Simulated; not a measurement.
# Counting the atoms in a cell of InTe

InTe in the tetragonal space group I4/mcm; a = 8.296 Å and c = 7.081 Å. This is the relaxed structure, by PBEsol.

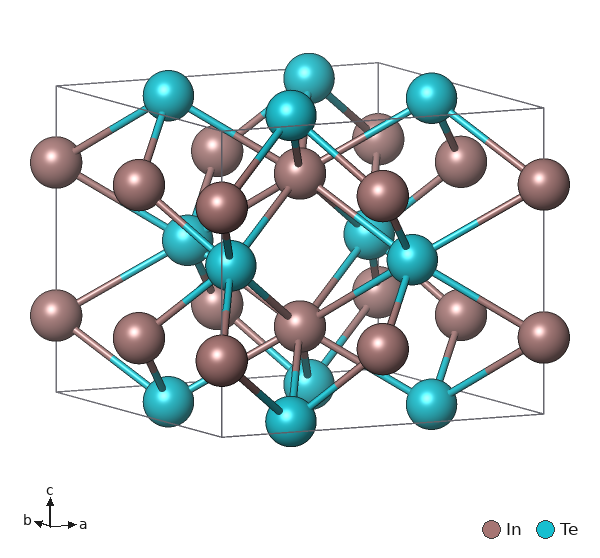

An atom on a face belongs half to this cell, one on an edge a quarter and one at a corner an eighth, since the neighbouring cells share it. That gives:

| element | place | drawn | share of each | atoms |
| --- | --- | --- | --- | --- |
| In | on an edge | 8 | 1/4 | 2 |
| In | on a face | 8 | 1/2 | 4 |
| In | inside | 2 | 1 | 2 |
| Te | on a face | 8 | 1/2 | 4 |
| Te | inside | 4 | 1 | 4 |

So the cell holds 8 In and 8 Te, which is eight formula units of InTe.

Its volume is 487.27 Å³ and the atoms in it weigh 1939.34 u, so the density is 1939.34 × 1.6605 / 487.27 = 6.61 g/cm³.

Run time: 6.9 s on 1 × NVIDIA GB200 (shared by up to 2 runs) with 16 threads of Arm Neoverse V2, shared host (cell relaxation, PBEsol, InTe, 8 atoms, k-mesh 8×8×8, cutoff 420 eV).
